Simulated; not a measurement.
Run report: CH4CdS2, molecular dynamics (part 1 of 2)

- system: CH4CdS2, SMILES C[S][Cd][SH]
- method: RKS PBE/def2-SVP

The geometry comes from this level: PBE0-D4/def2-TZVP. Figures and captions count atoms from 1; the log counts them from 0 in places.

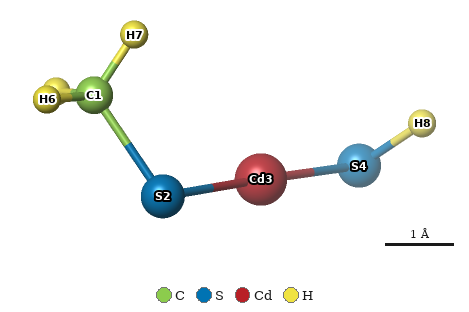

**Figure 1.** The input geometry (ball-and-stick view, seen at a tilt; atoms are numbered from 1 in the order of the input). Sticks mark near contacts.

Input file:
```yaml
crystal:
  periodic: [false, false, false]
  atoms:
    - {symbol: C, position_ang: [-0.794279, 1.541968, 0.520310]}
    - {symbol: S, position_ang: [-1.591557, 0.019575, -0.085319]}
    - {symbol: Cd, position_ang: [0.220689, -1.298357, -0.737528]}
    - {symbol: S, position_ang: [2.012423, -2.634773, -1.425921]}
    - {symbol: H, position_ang: [-0.233667, 2.048204, -0.264201]}
    - {symbol: H, position_ang: [-1.602668, 2.198626, 0.843360]}
    - {symbol: H, position_ang: [-0.146131, 1.350681, 1.374308]}
    - {symbol: H, position_ang: [2.135211, -3.225925, -0.225010]}
basis:
  gaussian: {orbitals: def2-SVP}
hamiltonian: {xc: {name: PBE}}
md: {timestep: 2 fs, n_steps: 30, ensemble: nve, temperature: 500, initial_velocities: maxwell_boltzmann, seed: 328}
```

Run as:
```bash
dft run in.yaml --threads 4 --pin off --events-out ev --progress --plain --max-ram 10444MiB
```

Log:
```
Functional definition: PBE
  name "PBE"
  cite "Perdew, Burke & Ernzerhof, Phys. Rev. Lett. 77, 3865 (1996) doi:10.1103/PhysRevLett.77.3865"
  parent pbe
  parameter kappa = 0.804
  parameter beta = 0.06672455060314922
  exchange = pbe_x(kappa = kappa, mu = beta*pi^2/3)
  correlation = pbe_c(beta = beta)
1108 factors; their error is unknown
mean field evaluation 1: about -27312.2130 eV, gradient 5.5e1 eV
mean field evaluation 2: about -27290.7404 eV, gradient 9.8e1 eV
mean field evaluation 4: about -27319.9675 eV, gradient 8.1e0 eV
mean field evaluation 8: about -27320.1520 eV, gradient 2.1e-1 eV
mean field evaluation 16: about -27320.1023 eV, gradient 2.0e-4 eV
mean field -27320.10226806 eV, -1003.9952401206 hartree, gradient 3.3e-5 eV, S^2 0.000000; 0 other end points of the search recorded, 0 dependent functions left out
the calculation of the forces begins
reference -27320.10231066 eV, -1003.9952416862 hartree; 31, 31 occupied and 70, 70 virtual orbitals, 1108 factors
md step     0: t =     0.00 fs  T =   500.0 K  F+E_penalty+E_count = -27320.10226806 eV  E_kin = 0.387780 eV  conserved = -27319.71448806 eV  (27 SCF iters)
these checks for a lower state are left out or cut short: starts, cluster_reference, orbital_swaps, neighbouring_geometries, increment
1108 factors; their error is unknown
mean field -27319.98633434 eV, -1003.9909796352 hartree, gradient 1.9e-5 eV, S^2 0.000000; 0 other end points of the search recorded, 0 dependent functions left out
the calculation of the forces begins
reference -27319.98637680 eV, -1003.9909811956 hartree; 31, 31 occupied and 70, 70 virtual orbitals, 1108 factors
md step     1: t =     2.00 fs  T =   385.2 K  F+E_penalty+E_count = -27319.98633434 eV  E_kin = 0.298747 eV  conserved = -27319.68758770 eV  (28 SCF iters)
[... from here on the SCF iterations and repeated set-up lines of each step are left out, up to the last step ...]
md step     2: t =     4.00 fs  T =   234.9 K  F+E_penalty+E_count = -27319.85695097 eV  E_kin = 0.182197 eV  conserved = -27319.67475359 eV  (28 SCF iters)
md step     3: t =     6.00 fs  T =   254.7 K  F+E_penalty+E_count = -27319.90089358 eV  E_kin = 0.197521 eV  conserved = -27319.70337230 eV  (29 SCF iters)
md step     4: t =     8.00 fs  T =   133.6 K  F+E_penalty+E_count = -27319.77328733 eV  E_kin = 0.103649 eV  conserved = -27319.66963857 eV  (29 SCF iters)
md step     5: t =    10.00 fs  T =   208.8 K  F+E_penalty+E_count = -27319.86497506 eV  E_kin = 0.161917 eV  conserved = -27319.70305785 eV  (28 SCF iters)
md step     6: t =    12.00 fs  T =   298.2 K  F+E_penalty+E_count = -27319.93213573 eV  E_kin = 0.231235 eV  conserved = -27319.70090075 eV  (28 SCF iters)
md step     7: t =    14.00 fs  T =   269.3 K  F+E_penalty+E_count = -27319.89097256 eV  E_kin = 0.208822 eV  conserved = -27319.68215074 eV  (29 SCF iters)
md step     8: t =    16.00 fs  T =   376.0 K  F+E_penalty+E_count = -27319.99136331 eV  E_kin = 0.291591 eV  conserved = -27319.69977232 eV  (29 SCF iters)
md step     9: t =    18.00 fs  T =   372.0 K  F+E_penalty+E_count = -27319.99155445 eV  E_kin = 0.288488 eV  conserved = -27319.70306603 eV  (29 SCF iters)
md step    10: t =    20.00 fs  T =   310.3 K  F+E_penalty+E_count = -27319.92966810 eV  E_kin = 0.240627 eV  conserved = -27319.68904112 eV  (29 SCF iters)
md step    11: t =    22.00 fs  T =   325.6 K  F+E_penalty+E_count = -27319.95636237 eV  E_kin = 0.252508 eV  conserved = -27319.70385442 eV  (29 SCF iters)
md step    12: t =    24.00 fs  T =   199.7 K  F+E_penalty+E_count = -27319.84039837 eV  E_kin = 0.154881 eV  conserved = -27319.68551767 eV  (29 SCF iters)
md step    13: t =    26.00 fs  T =   182.0 K  F+E_penalty+E_count = -27319.82651448 eV  E_kin = 0.141140 eV  conserved = -27319.68537457 eV  (29 SCF iters)
md step    14: t =    28.00 fs  T =   224.9 K  F+E_penalty+E_count = -27319.88485109 eV  E_kin = 0.174454 eV  conserved = -27319.71039700 eV  (29 SCF iters)
md step    15: t =    30.00 fs  T =   179.4 K  F+E_penalty+E_count = -27319.81557369 eV  E_kin = 0.139106 eV  conserved = -27319.67646798 eV  (29 SCF iters)
md step    16: t =    32.00 fs  T =   281.9 K  F+E_penalty+E_count = -27319.91354319 eV  E_kin = 0.218651 eV  conserved = -27319.69489220 eV  (29 SCF iters)
md step    17: t =    34.00 fs  T =   307.1 K  F+E_penalty+E_count = -27319.93068071 eV  E_kin = 0.238174 eV  conserved = -27319.69250683 eV  (29 SCF iters)
md step    18: t =    36.00 fs  T =   310.8 K  F+E_penalty+E_count = -27319.92246551 eV  E_kin = 0.241013 eV  conserved = -27319.68145287 eV  (28 SCF iters)
md step    19: t =    38.00 fs  T =   387.2 K  F+E_penalty+E_count = -27320.00315014 eV  E_kin = 0.300273 eV  conserved = -27319.70287758 eV  (29 SCF iters)
md step    20: t =    40.00 fs  T =   335.5 K  F+E_penalty+E_count = -27319.94838196 eV  E_kin = 0.260206 eV  conserved = -27319.68817565 eV  (29 SCF iters)
md step    21: t =    42.00 fs  T =   254.8 K  F+E_penalty+E_count = -27319.87937140 eV  E_kin = 0.197605 eV  conserved = -27319.68176631 eV  (29 SCF iters)
md step    22: t =    44.00 fs  T =   221.0 K  F+E_penalty+E_count = -27319.86625476 eV  E_kin = 0.171409 eV  conserved = -27319.69484597 eV  (29 SCF iters)
md step    23: t =    46.00 fs  T =   177.1 K  F+E_penalty+E_count = -27319.81366485 eV  E_kin = 0.137321 eV  conserved = -27319.67634433 eV  (29 SCF iters)
md step    24: t =    48.00 fs  T =   269.4 K  F+E_penalty+E_count = -27319.90157779 eV  E_kin = 0.208956 eV  conserved = -27319.69262189 eV  (28 SCF iters)
md step    25: t =    50.00 fs  T =   345.3 K  F+E_penalty+E_count = -27319.95796944 eV  E_kin = 0.267831 eV  conserved = -27319.69013856 eV  (29 SCF iters)
md step    26: t =    52.00 fs  T =   362.0 K  F+E_penalty+E_count = -27319.96739017 eV  E_kin = 0.280791 eV  conserved = -27319.68659931 eV  (29 SCF iters)
md step    27: t =    54.00 fs  T =   370.6 K  F+E_penalty+E_count = -27319.99136630 eV  E_kin = 0.287444 eV  conserved = -27319.70392272 eV  (28 SCF iters)
md step    28: t =    56.00 fs  T =   247.2 K  F+E_penalty+E_count = -27319.87546928 eV  E_kin = 0.191746 eV  conserved = -27319.68372303 eV  (28 SCF iters)
md step    29: t =    58.00 fs  T =   185.7 K  F+E_penalty+E_count = -27319.82946168 eV  E_kin = 0.144049 eV  conserved = -27319.68541283 eV  (28 SCF iters)
these checks for a lower state are left out or cut short: starts, cluster_reference, orbital_swaps, neighbouring_geometries, increment
1108 factors; their error is unknown
mean field -27319.85530062 eV, -1003.9861642349 hartree, gradient 1.6e-5 eV, S^2 0.000000; 0 other end points of the search recorded, 0 dependent functions left out
the calculation of the forces begins
reference -27319.85534272 eV, -1003.9861657820 hartree; 31, 31 occupied and 70, 70 virtual orbitals, 1108 factors
1108 factors; their error is unknown
mean field evaluation 256: about -27319.9025 eV, gradient 5.4e-1 eV
mean field -27319.85530062 eV, -1003.9861642349 hartree, gradient 1.6e-5 eV, S^2 0.000000; 1 other end points of the search recorded, 0 dependent functions left out
the calculation of the forces begins
reference -27319.85534272 eV, -1003.9861657820 hartree; 31, 31 occupied and 70, 70 virtual orbitals, 1108 factors
md step    30: t =    60.00 fs  T =   204.3 K  F+E_penalty+E_count = -27319.85530062 eV  E_kin = 0.158464 eV  conserved = -27319.69683708 eV  (28 SCF iters)
```

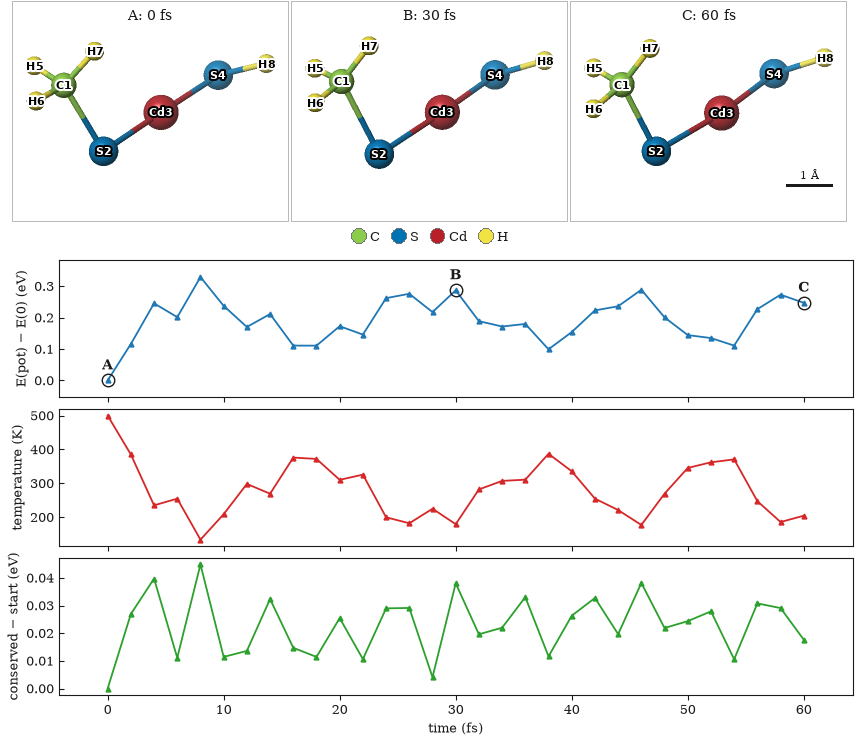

**Figure 2.** Frames of the molecular dynamics (ball-and-stick, seen at a tilt) above the curves, on which the letters mark them. The trajectory kept here has 31 frames over 60 fs. The temperature starts at 500 K, ranges from 134 to 500 K and averages 277 K over the second half. The potential energy ends 0.247 eV above its first value. The conserved quantity stays within 0.045 eV. After an unweighted best fit of the last frame on the first, the root-mean-square displacement is 0.13 Å.

```
Total energy: -27319.85534272 eV, -1003.9861657820 hartree
Atom 0 at    -0.782227     1.547753     0.526145 Å, force    -1.251418     0.130610     1.397148 eV/Å
Atom 1 at    -1.599777     0.112210    -0.174326 Å, force    -0.236622    -1.449099    -0.052042 eV/Å
Atom 2 at     0.198050    -1.331604    -0.673977 Å, force     0.660527    -0.434105    -0.457513 eV/Å
Atom 3 at     2.093691    -2.612158    -1.555322 Å, force    -0.588060     0.433388     0.132106 eV/Å
Atom 4 at    -0.264856     2.006587    -0.271756 Å, force     1.160073     1.158487    -1.030963 eV/Å
Atom 5 at    -1.721997     2.125680     0.715552 Å, force     0.707385     0.413855     0.351461 eV/Å
Atom 6 at    -0.158518     1.462060     1.461883 Å, force    -0.451834    -0.175989    -0.532902 eV/Å
Atom 7 at     2.355961    -3.249541    -0.387503 Å, force    -0.000052    -0.077147     0.192705 eV/Å
Dipole moment:     0.028364     0.213765     0.354838 e Å
```

Trajectory as extended XYZ (Å, eV, eV/Å), 31 frames, from step=0 to step=30:
```
8
Properties=species:S:1:pos:R:3:forces:R:3 step=0 time_fs=0.0 energy=-27320.10227 temperature=500.0
C    -0.7943    1.5420    0.5203   -0.0421  -0.2230  -0.0930
S    -1.5916    0.0196   -0.0853   -0.4484  -0.2101  -0.0665
Cd    0.2207   -1.2984   -0.7375    0.0182  -0.0318  -0.0052
S     2.0124   -2.6348   -1.4259    0.1763   0.0626  -0.5556
H    -0.2337    2.0482   -0.2642    0.3153   0.3208  -0.4011
H    -1.6027    2.1986    0.8434   -0.4231   0.3585   0.1747
H    -0.1461    1.3507    1.3743    0.3635  -0.0546   0.4793
H     2.1352   -3.2259   -0.2250    0.0404  -0.2223   0.4673
8
Properties=species:S:1:pos:R:3:forces:R:3 step=1 time_fs=2.0 energy=-27319.98633 temperature=385.2
C    -0.8057    1.5416    0.5138    1.2695   0.8056  -0.8911
S    -1.5923    0.0280   -0.0850   -0.7064  -0.5043  -0.3715
Cd    0.2227   -1.3016   -0.7360   -0.1329   0.0848   0.0477
S     2.0089   -2.6292   -1.4284    0.2426   0.0199  -0.6169
H    -0.1563    2.0639   -0.3259   -1.1553  -0.6195   1.5324
H    -1.6200    2.2056    0.8883    0.2788  -0.0146  -0.2385
H    -0.1688    1.2465    1.3689    0.1556   0.4675   0.0382
H     2.1378   -3.2212   -0.2301    0.0480  -0.2394   0.4998
8
Properties=species:S:1:pos:R:3:forces:R:3 step=2 time_fs=4.0 energy=-27319.85695 temperature=234.9
C    -0.8130    1.5439    0.5045    1.7168   0.6825  -0.0419
S    -1.5938    0.0357   -0.0850   -0.9154  -0.7597  -0.6627
Cd    0.2247   -1.3049   -0.7344   -0.2821   0.1988   0.0957
S     2.0058   -2.6236   -1.4317    0.3672  -0.2737  -0.1698
H    -0.1231    2.0560   -0.3289   -1.4296  -0.6200   1.7298
H    -1.6267    2.2121    0.9241    0.6896  -0.2631  -0.5198
H    -0.1855    1.1603    1.3650   -0.1426   1.0387  -0.4551
H     2.1422   -3.2257   -0.2161   -0.0039  -0.0034   0.0238
8
Properties=species:S:1:pos:R:3:forces:R:3 step=3 time_fs=6.0 energy=-27319.90089 temperature=254.7
C    -0.8148    1.5483    0.4950    1.0681  -0.3016   1.2956
S    -1.5965    0.0426   -0.0859   -1.0185  -0.9522  -0.8886
Cd    0.2267   -1.3080   -0.7328   -0.4285   0.3119   0.1376
S     2.0030   -2.6183   -1.4351    0.4874  -0.5475   0.2492
H    -0.1447    2.0243   -0.2657   -0.4722   0.1603   0.4070
H    -1.6070    2.2085    0.9399    0.4552  -0.0954  -0.4664
H    -0.2076    1.1139    1.3437   -0.0363   1.2087  -0.3139
H     2.1465   -3.2304   -0.2012   -0.0553   0.2159  -0.4204
8
Properties=species:S:1:pos:R:3:forces:R:3 step=4 time_fs=8.0 energy=-27319.77329 temperature=133.6
C    -0.8132    1.5518    0.4896   -0.8695  -1.9261   2.8111
S    -1.6003    0.0483   -0.0879   -0.9821  -1.0132  -0.9957
Cd    0.2284   -1.3111   -0.7312   -0.5611   0.4203   0.1750
S     2.0009   -2.6137   -1.4383    0.5525  -0.6183   0.2827
H    -0.1843    1.9987   -0.1869    1.7042   1.6751  -2.1791
H    -1.5698    2.2012    0.9380   -0.2829   0.4047  -0.1094
H    -0.2312    1.1137    1.3103    0.4980   0.8199   0.4885
H     2.1486   -3.2267   -0.2024   -0.0591   0.2376  -0.4732
8
Properties=species:S:1:pos:R:3:forces:R:3 step=5 time_fs=10.0 energy=-27319.86498 temperature=208.8
C    -0.8143    1.5491    0.4933    0.1553  -0.9057   0.6452
S    -1.6054    0.0528   -0.0910   -0.8571  -0.9705  -0.9578
Cd    0.2300   -1.3140   -0.7295   -0.6727   0.5130   0.2097
S     1.9994   -2.6098   -1.4411    0.5522  -0.4680  -0.1009
H    -0.1587    2.0372   -0.1916    0.6102   0.7967  -1.0709
H    -1.5435    2.2095    0.9318   -0.7948   0.6955   0.1344
H    -0.2356    1.1449    1.2956    1.0142   0.2919   1.2430
H     2.1485   -3.2140   -0.2217   -0.0074   0.0471  -0.1026
8
Properties=species:S:1:pos:R:3:forces:R:3 step=6 time_fs=12.0 energy=-27319.93214 temperature=298.2
C    -0.8150    1.5435    0.4991    1.7416   0.9116  -0.3659
S    -1.6115    0.0562   -0.0953   -0.6372  -0.8245  -0.7972
Cd    0.2313   -1.3167   -0.7277   -0.7609   0.5845   0.2336
S     1.9986   -2.6065   -1.4440    0.5196  -0.2349  -0.6231
H    -0.1097    2.1063   -0.2373   -1.1281  -0.7016   0.7852
H    -1.5476    2.2443    0.9308   -0.2835   0.0865  -0.1798
H    -0.2013    1.1873    1.3286    0.4830   0.3944   0.5344
H     2.1481   -3.1994   -0.2449    0.0655  -0.2159   0.4128
8
Properties=species:S:1:pos:R:3:forces:R:3 step=7 time_fs=14.0 energy=-27319.89097 temperature=269.3
C    -0.8101    1.5408    0.5037    2.0729   1.7850   0.4447
S    -1.6184    0.0585   -0.1006   -0.3261  -0.6138  -0.5654
Cd    0.2324   -1.3193   -0.7258   -0.8335   0.6400   0.2459
S     1.9984   -2.6035   -1.4477    0.5280  -0.1961  -0.7323
H    -0.1040    2.1485   -0.2528   -1.4401  -1.1924   1.1712
H    -1.5625    2.2825    0.9229    0.3517  -0.6562  -0.4757
H    -0.1484    1.2447    1.3820   -0.4388   0.5081  -0.6083
H     2.1503   -3.1931   -0.2523    0.0861  -0.2746   0.5199
8
Properties=species:S:1:pos:R:3:forces:R:3 step=8 time_fs=16.0 energy=-27319.99136 temperature=376.0
C    -0.7985    1.5439    0.5097    1.3167   1.5502   1.1871
S    -1.6256    0.0601   -0.1065    0.0380  -0.4011  -0.3085
Cd    0.2332   -1.3216   -0.7239   -0.8998   0.6836   0.2524
S     1.9988   -2.6007   -1.4523    0.5997  -0.4210  -0.2913
H    -0.1533    2.1450   -0.2236   -0.6708  -0.7771   0.3833
H    -1.5640    2.2956    0.8968    0.3715  -0.7919  -0.3597
H    -0.1124    1.3217    1.4121   -0.7873   0.2174  -0.9429
H     2.1557   -3.1974   -0.2398    0.0319  -0.0601   0.0795
```

Cost: the run behind this (8 atoms in its input) took 27 s of wall time on 4 threads of AMD EPYC 7B13. The host was shared, and the program was a development build.
